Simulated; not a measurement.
# Ta_Mg in MgF2 (P4_2/mnm), charge −1

Aim: the structure, spin and electronic states of Ta_Mg in MgF2 (P4_2/mnm) with charge −1. The model is a cell of 72 host atoms with 1 Mg taken out and 1 Ta put in.

Main program and level: unnamed code; plane-wave PAW DFT, PBEsol; relaxation and single points of a defect supercell at fixed charge in a uniform background.

### 1. Starting point

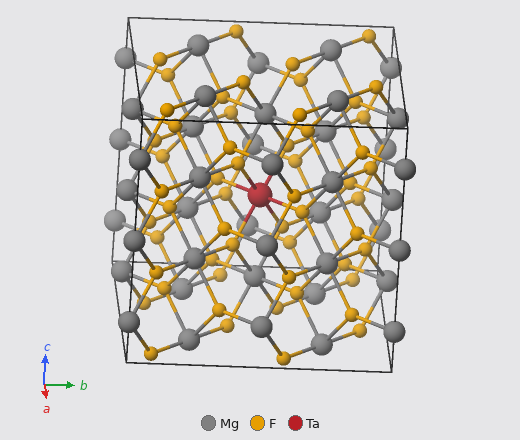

The starting structure, seen slightly off an axis (magnesium grey, fluorine orange, tantalum red). Some periodic images of atoms are drawn too.

The cell holds 72 atoms: 23 Mg, 48 F and 1 Ta. Its edges and angles: a = 9.279 Å, b = 9.279 Å, c = 9.191 Å, α = 90.0°, β = 90.0°, γ = 90.0°. It derives from MgF2 (space group P4_2/mnm). Nearest the centre at fractional (0.500, 0.500, 0.667): Ta68 at 0.00 Å, F15 at 1.99 Å, F71 at 1.99 Å, F28 at 2.00 Å, F54 at 2.00 Å, F34 at 2.00 Å, F48 at 2.00 Å, Mg62 at 3.06 Å. The cell carries charge −1.

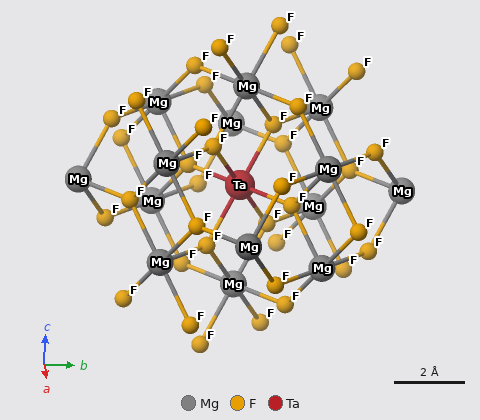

The atoms within 5 Å of the centre.

Screening for the image-charge correction: ε∞ = (2.03, 2.03, 2.06), ε0 = (5.73, 5.73, 4.84), from a response run on this crystal (DFPT, PBEsol) at that run's own cell.

The cell's shortest repeat is 9.2 Å.

The total moment is held at 2 μB.

### 2. Relaxing the atoms, PBEsol

Each atom starts 0.05 Å or so off its site in a random direction: a symmetric start keeps its symmetry, and would miss off-centre moves and Jahn–Teller distortions. Forces are taken at one point at (¼, ¼, ¼). The cell holds 1 electron more than the neutral one, with a uniform background that keeps it neutral on the whole. The moment is locked at 2 μB to get this spin state; other moments, where tried, are runs of their own.

qm1_M2.relax/input.yaml

```yaml
crystal:
  lattice:
    - [9.27873723, 0.0, 0.0]
    - [0.0, 9.27873723, 0.0]
    - [0.0, 0.0, 9.19092355]
  atoms:
    - { symbol: Mg, position: [0.25, 0.25, 0.16666667] }
    - { symbol: Mg, position: [0.0, 0.0, 0.0] }
    - { symbol: F, position: [0.34826869, 0.34826869, 0.0] }
    - { symbol: F, position: [0.40173131, 0.09826869, 0.16666667] }
    - { symbol: F, position: [0.15173131, 0.15173131, 0.0] }
    - { symbol: F, position: [0.09826869, 0.40173131, 0.16666667] }
    - { symbol: Mg, position: [0.25, 0.25, 0.5] }
    - { symbol: Mg, position: [0.0, 0.0, 0.33333333] }
    - { symbol: F, position: [0.34826869, 0.34826869, 0.33333333] }
    - { symbol: F, position: [0.40173131, 0.09826869, 0.5] }
    - { symbol: F, position: [0.15173131, 0.15173131, 0.33333333] }
    - { symbol: F, position: [0.09826869, 0.40173131, 0.5] }
    - { symbol: Mg, position: [0.25, 0.25, 0.83333333] }
    - { symbol: Mg, position: [0.0, 0.0, 0.66666667] }
    - { symbol: F, position: [0.34826869, 0.34826869, 0.66666667] }
    - { symbol: F, position: [0.40173131, 0.09826869, 0.83333333] }
    - { symbol: F, position: [0.15173131, 0.15173131, 0.66666667] }
    - { symbol: F, position: [0.09826869, 0.40173131, 0.83333333] }
    - { symbol: Mg, position: [0.25, 0.75, 0.16666667] }
    - { symbol: Mg, position: [0.0, 0.5, 0.0] }
    - { symbol: F, position: [0.34826869, 0.84826869, 0.0] }
    - { symbol: F, position: [0.40173131, 0.59826869, 0.16666667] }
    - { symbol: F, position: [0.15173131, 0.65173131, 0.0] }
    - { symbol: F, position: [0.09826869, 0.90173131, 0.16666667] }
    - { symbol: Mg, position: [0.25, 0.75, 0.5] }
    - { symbol: Mg, position: [0.0, 0.5, 0.33333333] }
    - { symbol: F, position: [0.34826869, 0.84826869, 0.33333333] }
    - { symbol: F, position: [0.40173131, 0.59826869, 0.5] }
    - { symbol: F, position: [0.15173131, 0.65173131, 0.33333333] }
    - { symbol: F, position: [0.09826869, 0.90173131, 0.5] }
    - { symbol: Mg, position: [0.25, 0.75, 0.83333333] }
    - { symbol: Mg, position: [0.0, 0.5, 0.66666667] }
    - { symbol: F, position: [0.34826869, 0.84826869, 0.66666667] }
    - { symbol: F, position: [0.40173131, 0.59826869, 0.83333333] }
    - { symbol: F, position: [0.15173131, 0.65173131, 0.66666667] }
    - { symbol: F, position: [0.09826869, 0.90173131, 0.83333333] }
    - { symbol: Mg, position: [0.75, 0.25, 0.16666667] }
    - { symbol: Mg, position: [0.5, 0.0, 0.0] }
    - { symbol: F, position: [0.84826869, 0.34826869, 0.0] }
    - { symbol: F, position: [0.90173131, 0.09826869, 0.16666667] }
    - { symbol: F, position: [0.65173131, 0.15173131, 0.0] }
    - { symbol: F, position: [0.59826869, 0.40173131, 0.16666667] }
    - { symbol: Mg, position: [0.75, 0.25, 0.5] }
    - { symbol: Mg, position: [0.5, 0.0, 0.33333333] }
    - { symbol: F, position: [0.84826869, 0.34826869, 0.33333333] }
    - { symbol: F, position: [0.90173131, 0.09826869, 0.5] }
    - { symbol: F, position: [0.65173131, 0.15173131, 0.33333333] }
    - { symbol: F, position: [0.59826869, 0.40173131, 0.5] }
    - { symbol: Mg, position: [0.75, 0.25, 0.83333333] }
    - { symbol: Mg, position: [0.5, 0.0, 0.66666667] }
    - { symbol: F, position: [0.84826869, 0.34826869, 0.66666667] }
    - { symbol: F, position: [0.90173131, 0.09826869, 0.83333333] }
    - { symbol: F, position: [0.65173131, 0.15173131, 0.66666667] }
    - { symbol: F, position: [0.59826869, 0.40173131, 0.83333333] }
    - { symbol: Mg, position: [0.75, 0.75, 0.16666667] }
    - { symbol: Mg, position: [0.5, 0.5, 0.0] }
    - { symbol: F, position: [0.84826869, 0.84826869, 0.0] }
    - { symbol: F, position: [0.90173131, 0.59826869, 0.16666667] }
    - { symbol: F, position: [0.65173131, 0.65173131, 0.0] }
    - { symbol: F, position: [0.59826869, 0.90173131, 0.16666667] }
    - { symbol: Mg, position: [0.75, 0.75, 0.5] }
    - { symbol: Mg, position: [0.5, 0.5, 0.33333333] }
    - { symbol: F, position: [0.84826869, 0.84826869, 0.33333333] }
    - { symbol: F, position: [0.90173131, 0.59826869, 0.5] }
    - { symbol: F, position: [0.65173131, 0.65173131, 0.33333333] }
    - { symbol: F, position: [0.59826869, 0.90173131, 0.5] }
    - { symbol: Mg, position: [0.75, 0.75, 0.83333333] }
    - { symbol: Ta, position: [0.5, 0.5, 0.66666667] }
    - { symbol: F, position: [0.84826869, 0.84826869, 0.66666667] }
    - { symbol: F, position: [0.90173131, 0.59826869, 0.83333333] }
    - { symbol: F, position: [0.65173131, 0.65173131, 0.66666667] }
    - { symbol: F, position: [0.59826869, 0.90173131, 0.83333333] }
  host:
    repeats: [2, 2, 3]
    atoms:
      - { symbol: Mg, position: [0.5, 0.5, 0.5] }
      - { symbol: Mg, position: [0.0, 0.0, 0.0] }
      - { symbol: F, position: [0.69653738, 0.69653738, 0.0] }
      - { symbol: F, position: [0.80346262, 0.19653738, 0.5] }
      - { symbol: F, position: [0.30346262, 0.30346262, 0.0] }
      - { symbol: F, position: [0.19653738, 0.80346262, 0.5] }
total_charge: -1
basis:
  ecutwfc: 420
  xc_grid: 2
hamiltonian:
  xc: pbesol
  pseudopotentials: { kind: paw, paw: { folder: soft_1 }, xc_functional: pbe }
kpoints:
  mp_grid: { grid: [1, 1, 1], shift: [0.25, 0.25, 0.25] }
magnetization:
  spin_polarized: true
  initial_magnetization: 2
  spin_locking: { lock_magnetization: hard }
scf:
  occupations: { method: fixed }
  max_iter: 60
output:
  forces: true
  charged_corrections:
    epsilon: [2.03, 2.03, 2.06]
    static_epsilon: [5.73, 5.73, 4.84]
    defect_position: [0.5, 0.5, 0.666667]
relax:
  f_tol: 0.02
  max_steps: 80
  random_displacement: { amplitude: 0.05, seed: 7570 }
checkpoint:
  write: "../qm1_M2.relax.run"
  compress: false
  write_wavefunctions: true
  write_every: 100000
```

Started as:

```bash
> dft run input.yaml --threads 4 --pin off --max-ram 15073MiB --backend cpu --events-out ev --progress --plain --runs-dir out
```

Numbers of over 12 decimals in the logs are rounded to 6 here.

Log:

```text
[... repeated set-up lines and file paths are left out, and long positions are rounded to six places ...]
Engine: dft, x86_64-unknown-linux-gnu
Pseudopotentials: kind: paw
Pseudopotential: Mg, paw, valence charge 10, recommended cutoff 420 eV (normal), soft_1/Mg.paw
Pseudopotential: F, paw, valence charge 7, recommended cutoff 420 eV (normal), soft_1/F.paw
Pseudopotential: Ta, paw, valence charge 13, recommended cutoff 420 eV (normal), soft_1/Ta.paw
Functional definition: PBEsol
  exchange = pbesol_x
  correlation = pbesol_c
Crystal: 72 atoms, lattice volume = 791.292 Å³
Basis set: ecut = 420 eV, 15483 PW (Γ), exchange–correlation on 128×128×128 points (8 copies of the dense FFT grid, shifted against one another)
Bands: 363, of which v1, the nominal top of the filled ones, is band 290 counted from 1 (289 counted from 0)
Symmetry: 1 space group operations
k-points: 1
Non-local potential: Mg, projectors of the file, l = 0: 3, l = 1: 2, l = 2: 1
Non-local potential: F, projectors of the file, l = 0: 2, l = 1: 2, l = 2: 1
Non-local potential: Ta, projectors of the file, l = 0: 3, l = 1: 2, l = 2: 2, l = 3: 1
PAW form: soft (Blöchl's): semilocal exchange-correlation on the pseudo side does not see the compensation charge
PAW frozen core: Mg, regenerated for the run's functional, and the local potential with it (the file was generated under x = pbe(κ = 0.804, μ = 0.219515), c = pbe(β = 0.066725))
PAW frozen core: F, regenerated for the run's functional, and the local potential with it (the file was generated under x = pbe(κ = 0.804, μ = 0.219515), c = pbe(β = 0.066725))
PAW frozen core: Ta, regenerated for the run's functional, and the local potential with it (the file was generated under x = pbe(κ = 0.804, μ = 0.219515), c = pbe(β = 0.066725))
PAW one-centre angular grid: Mg, 110 points (default); XC on 64 Gauss nodes
PAW one-centre angular grid: F, 110 points (default); XC on 64 Gauss nodes
PAW one-centre angular grid: Ta, 590 points (default); XC on 64 Gauss nodes
Initial density: superposition of atomic densities (chi_scale 0.1, normalization cell, long waves kept (reshape's long-wave potential 0.21 eV rms))
Starting moments: Σ|m| = 2 μB on 72 of 72 sites
Initial wavefunctions: pseudopotential atomic-orbital guess
Functional: x = pbesol(κ = 0.804, μ = 0.123457), c = pbesol(β = 0.046)
SCF iter   1: F=—  HF=-92340.134737 eV  |F-HF|=—  |Δ(HF+E_count)|=         —  Δρ=6.70e-2 (↑6.70e-2 ↓6.27e-2)  dr2=1.17e2  dr2_m=9.69e-1  M=2.000 μB ∫|m|=2.156 μB  β_m=0.30  ethr=3.10e-3  ⟨swp⟩=5.0  Hψ=2447  notcnv=0  defer=140
preconditioner: auto → Resta (q_TF=auto, 2.591 Å⁻¹)  ε∞=3.1  [insulator: Δε(μ)=0.334 eV  Ē_g=17.938 eV  n_scr=250 (ndim 8)  ℏωp=26.0 eV  f_vac=0.003  ε∞_Penn≈3.1]
spin=Collinear: Resta preconditioning applied to the charge; magnetization (m = ρ↑ − ρ↓) channel mixes plain (no charge-response kernel on spin).
SCF iter   2: F=—  HF=-92314.152080 eV  |F-HF|=—  |Δ(HF+E_count)|=    2.60e1  Δρ=3.35e-2 (↑3.35e-2 ↓3.35e-2)  dr2=2.68e1  dr2_m=3.44e-1  M=2.000 μB ∫|m|=2.014 μB  β_m=0.40  ethr=3.10e-3  ⟨swp⟩=3.0  Hψ=1326  notcnv=0  defer=136
SCF iter   3: F=—  HF=-92308.192825 eV  |F-HF|=—  |Δ(HF+E_count)|=    5.96e0  Δρ=2.03e-2 (↑2.03e-2 ↓1.61e-2)  dr2=9.34e0  dr2_m=5.47e-1  M=2.000 μB ∫|m|=3.247 μB  β_m=0.52  ethr=3.10e-3  ⟨swp⟩=2.0  Hψ=1318  notcnv=0  defer=136
SCF iter   4: F=—  HF=-92307.244399 eV  |F-HF|=—  |Δ(HF+E_count)|=   9.48e-1  Δρ=9.53e-3 (↑9.53e-3 ↓5.13e-3)  dr2=2.79e0  dr2_m=1.20e-1  M=2.000 μB ∫|m|=2.101 μB  β_m=0.52  ethr=1.61e-3  ⟨swp⟩=3.0  Hψ=1230  notcnv=0  defer=139
SCF iter   5: F=—  HF=-92306.706803 eV  |F-HF|=—  |Δ(HF+E_count)|=   5.38e-1  Δρ=7.10e-3 (↑7.10e-3 ↓2.20e-3)  dr2=1.00e0  dr2_m=8.72e-2  M=2.000 μB ∫|m|=2.112 μB  β_m=0.65  ethr=4.81e-4  ⟨swp⟩=2.5  Hψ=844  notcnv=0  defer=140
SCF iter   6: F=—  HF=-92306.860507 eV  |F-HF|=—  |Δ(HF+E_count)|=   1.54e-1  Δρ=9.24e-3 (↑9.24e-3 ↓7.31e-4)  dr2=1.68e0  dr2_m=1.56e-1  M=2.000 μB ∫|m|=3.632 μB  β_m=0.59  ethr=1.73e-4  ⟨swp⟩=3.0  Hψ=1136  notcnv=0  defer=142
SCF iter   7: F=—  HF=-92306.746681 eV  |F-HF|=—  |Δ(HF+E_count)|=   1.14e-1  Δρ=7.59e-3 (↑7.59e-3 ↓6.59e-4)  dr2=1.09e0  dr2_m=1.03e-1  M=2.000 μB ∫|m|=3.624 μB  β_m=0.76  ethr=1.73e-4  ⟨swp⟩=2.5  Hψ=837  notcnv=0  defer=142
SCF iter   8: F=—  HF=-92306.715935 eV  |F-HF|=—  |Δ(HF+E_count)|=   3.07e-2  Δρ=7.38e-3 (↑7.38e-3 ↓4.12e-4)  dr2=9.93e-1  dr2_m=1.00e-1  M=2.000 μB ∫|m|=2.156 μB  β_m=0.63  ethr=1.73e-4  ⟨swp⟩=3.0  Hψ=889  notcnv=0  defer=142
SCF iter   9: F=—  HF=-92306.687386 eV  |F-HF|=—  |Δ(HF+E_count)|=   2.85e-2  Δρ=6.67e-3 (↑6.67e-3 ↓2.63e-4)  dr2=8.23e-1  dr2_m=8.22e-2  M=2.000 μB ∫|m|=2.170 μB  β_m=0.66  ethr=1.71e-4  ⟨swp⟩=1.0  Hψ=686  notcnv=0  defer=141
SCF iter  10: F=—  HF=-92306.698597 eV  |F-HF|=—  |Δ(HF+E_count)|=   1.12e-2  Δρ=6.59e-3 (↑6.59e-3 ↓1.45e-4)  dr2=7.77e-1  dr2_m=7.82e-2  M=2.000 μB ∫|m|=3.585 μB  β_m=0.72  ethr=1.42e-4  ⟨swp⟩=1.5  Hψ=684  notcnv=0  defer=140
SCF iter  11: F=—  HF=-92306.680005 eV  |F-HF|=—  |Δ(HF+E_count)|=   1.86e-2  Δρ=5.67e-3 (↑5.67e-3 ↓1.09e-4)  dr2=5.66e-1  dr2_m=5.81e-2  M=2.000 μB ∫|m|=3.509 μB  β_m=0.86  ethr=1.34e-4  ⟨swp⟩=1.5  Hψ=591  notcnv=0  defer=136
[...]
relax step   3: F+E_penalty+E_count = -92308.90039524 eV  Δ(F+E_penalty+E_count) = -7.394e-1 eV  max|allowed force component| = 3.298e-1 eV/Å  Δτ_max = 0.2000 Å  (6 SCF iters, dr2 threshold 1.00e-4 eV, accepted)
relax step   4: F+E_penalty+E_count = -92309.01302430 eV  Δ(F+E_penalty+E_count) = -1.126e-1 eV  max|allowed force component| = 1.636e-1 eV/Å  Δτ_max = 0.2000 Å  (7 SCF iters, dr2 threshold 6.80e-6 eV, accepted)
relax step   5: F+E_penalty+E_count = -92309.02825602 eV  Δ(F+E_penalty+E_count) = -1.523e-2 eV  max|allowed force component| = 1.014e-1 eV/Å  Δτ_max = 0.0912 Å  (8 SCF iters, dr2 threshold 1.67e-6 eV, accepted)
relax step   6: F+E_penalty+E_count = -92309.03571585 eV  Δ(F+E_penalty+E_count) = -7.460e-3 eV  max|allowed force component| = 6.873e-2 eV/Å  Δτ_max = 0.0426 Å  (7 SCF iters, dr2 threshold 2.53e-6 eV, accepted)
relax step   7: F+E_penalty+E_count = -92309.03826451 eV  Δ(F+E_penalty+E_count) = -2.549e-3 eV  max|allowed force component| = 1.169e-2 eV/Å  Δτ_max = 0.0126 Å  (6 SCF iters, dr2 threshold 1.82e-6 eV, accepted)
[...]
relax step   8: F+E_penalty+E_count = -92309.03826463 eV  Δ(F+E_penalty+E_count) = -1.113e-7 eV  max|allowed force component| = 1.170e-2 eV/Å  Δτ_max = 0.0000 Å  (4 SCF iters, accepted)
NSCF: frozen V_eff on 1 k-points
the band table was solved once a step of the walk had ended and its energy, with any forces and stress, was formed, with the checks that follow a solve (3050 applications of the Hamiltonian). They found nothing against the state; [...]
SCF converged after 4 iterations
Magnetization: 2.0000 μB (291.0000 up, 289.0000 down)
Absolute magnetization: 2.6075 μB (∫|ρ↑−ρ↓|, with the PAW one-centre terms)
Spin contamination: 0.1494 ħ² per cell (⟨S²⟩ above its minimum at these occupations)
Per-site moments (μB) at R_I (Å): [(-0.000762125, 0.814211), (-0.00071714, 0.816093), (-1.1445205451231022e-6, 0.814576), [... 69 left out ...]
Free energy (F): -92309.038265 eV
Harris-Foulkes:  -92309.038265 eV  (|F-HF|=4.09e-9)
Internal energy: -92309.038265 eV  (E = F + TS)
E sigma→0 (E₀):  -92309.038265 eV
Fermi energy:    9.470459 (↑ 9.064591, ↓ 9.470459) eV
--- Per-component energies (eV) ---
  E_band       = -9656.922197
  E_kinetic    = 11591.828243
  E_local      = -65330.118722  (includes V_loc(G=0)·N_el)
  E_nonlocal   = 8687.177830
  E_hartree    = 22870.779118
  E_xc         = -4608.383259
  E_vxc        = -5774.545281  (∫ρ·V_xc dr)
  E_paw        = -24366.172331  (= ΣΔE_a)
  E_vpaw       = -4572.853694  (= ΣTr[D̂ρ^β])
  E_aug_tail   = 0.029950  (compensation charges beyond the density's cutoff)
  E_ewald      = -41157.783888
  E_core_change = 3.604794  (= ΣΔE_core)
  E_smearing   = -0.000000  (= −TS)
  E_closure    = 0.000000  (closes the sum)
  E_deformation_potential = -13.144158  (in the stress; not in F)
  Σ components = -92309.038265   (vs F -92309.038265, Δ=0.00e0)
--- Forces (eV/Å), atoms counted from 1 ---
  atom   1  Mg     0.00357924     0.00804797     0.00277360
  atom   2  Mg    -0.00222360     0.00190654    -0.00388257
  [... 12 atoms left out ...]
  atom  15  F      0.00402904     0.00461451    -0.00192909
  [... 12 atoms left out ...]
  atom  28  F     -0.00811468     0.00417183     0.00400039
  [... 5 atoms left out ...]
  atom  34  F     -0.00186432     0.00571651    -0.00267910
  atom  35  F      0.00564074     0.00783101     0.00074720
  [... 12 atoms left out ...]
  atom  48  F      0.00181932    -0.00409263     0.00521380
  [... 5 atoms left out ...]
  atom  54  F      0.00705503     0.00028267    -0.00670525
  [... 1 atom left out ...]
  atom  56  Mg    -0.00874116     0.00522841     0.00296812
  [... 5 atoms left out ...]
  atom  62  Mg     0.00380703    -0.00014255    -0.00209840
  [... 5 atoms left out ...]
  atom  68  Ta    -0.00514829     0.00214169    -0.00254889
  [... 2 atoms left out ...]
  atom  71  F     -0.00252748    -0.00289373     0.00273352
  [... 1 atom left out ...]
  max |Σ_I F_I| component: 6.73e-6 eV/Å
--- Charged-cell corrections in eV (Makov–Payne, q = -1.000 e, ε = [5.730, 5.730, 4.840]) ---
  F (periodic)     = -92309.038265  (uncorrected; the corrections below are reported, never added to it)
  E_corr1          = +0.406973  (monopole, q²α_M/2ε̄L, of the cell on which ε is isotropic)
  F Makov-Payne    = -92308.631292  (F + E_corr1; no measured alignment; for a localised charge, not one spread in a band: unchecked)
  no potential alignment in this run, which stands beside a crystal: run the host's input off dft write-host-input, and read the two finished runs by dft place-levels (neither reads a slab, a wire or a sheet, whose cell leaves a vacuum)
--- Band table (eV) ---
  k-point 0 ↑: bands = ["-68.0552", "-68.0537", "-68.0429", "-68.0291", [... 355 left out ...] "18.0182", "18.0382", "18.0913", "18.1374"]
  k-point 0 ↓: bands = ["-68.0565", "-68.0550", "-68.0441", "-68.0303", [... 355 left out ...] "18.0199", "18.0339", "18.1023", "18.1439"]
--- Relaxed structure (8 steps of the walk, 8 accepted, 0 SCFs on fresh bases) ---
  F+E_penalty+E_count = -92309.03826463 eV   max|allowed force component| = 1.170e-2 eV/Å
  atoms:
    - { symbol: Mg, position: [0.249773, 0.246942, 0.166900] }
    - { symbol: Mg, position: [2.671510488699054e-5, 0.000375, -4.232746978550462e-5] }
    [... 12 atoms left out ...]
    - { symbol: F, position: [0.309591, 0.369238, 0.666668] }
    [... 12 atoms left out ...]
    - { symbol: F, position: [0.377559, 0.578349, 0.479155] }
    [... 5 atoms left out ...]
    - { symbol: F, position: [0.378360, 0.579304, 0.854751] }
    - { symbol: F, position: [0.147377, 0.653763, 0.667074] }
    [... 12 atoms left out ...]
    - { symbol: F, position: [0.621832, 0.421615, 0.478998] }
    [... 5 atoms left out ...]
    - { symbol: F, position: [0.622694, 0.422562, 0.855042] }
    [... 1 atom left out ...]
    - { symbol: Mg, position: [0.500114, 0.500299, 0.007220] }
    [... 5 atoms left out ...]
    - { symbol: Mg, position: [0.499765, 0.500323, 0.326720] }
    [... 5 atoms left out ...]
    - { symbol: Ta, position: [0.499971, 0.499880, 0.667006] }
    [... 2 atoms left out ...]
    - { symbol: F, position: [0.689535, 0.631855, 0.667243] }
    [... 1 atom left out ...]
```

It took 4.8 min on 4 threads of Intel Xeon Platinum 8259CL at 2.50GHz (Skylake/Cascade Lake), shared host; peak memory 3.3 GiB; 17 min of CPU time.

(Part 1 of 2 ends here.)

[Logs are printed without paths, hosts, clocks, repeated set-up lines and the standing remarks that a program may print on its own settings, such as how far it seeks lower states.]

[Hosts, paths, dates, database ids (printed as entryN), source tags and the programs' standing remarks are cut or masked in the printed files.]

[A defect's name tells the site on which it was built; relaxed atoms can leave that site.]

[For some hosts the program warned that the k-mesh of the response run may be too coarse for force constants and the static dielectric constant; such warnings are not shown here.]
